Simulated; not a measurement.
# Relaxation around a Br vacancy in RbCu₂Br₃

A Br vacancy in RbCu₂Br₃, a crystal with space group Cmcm: charge state +1, in a supercell of 47 atoms. The atoms were relaxed with LDA.

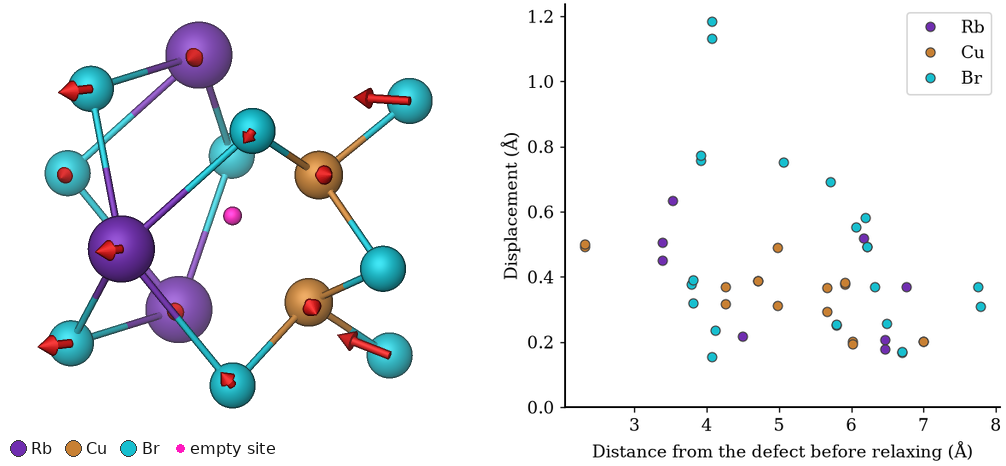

Left: the surroundings of the defect before relaxing, with arrows that show the displacements. Right: how far each atom moves.

The nearest neighbours of the empty site are two Cu. Their distance from it grows from 2.31 to 2.75 Å on average. The largest displacement is 1.18 Å; beyond 5.1 Å, half the shortest distance between a defect and its periodic image, no atom moves by more than 0.76 Å.

Measured cost: 3.5 min on 4 threads of Arm Neoverse V1, shared host (relaxation of atoms, LDA, Rb8Cu16Br23, 47 atoms, charge +1, k-mesh 1×1×1, cutoff 420 eV).
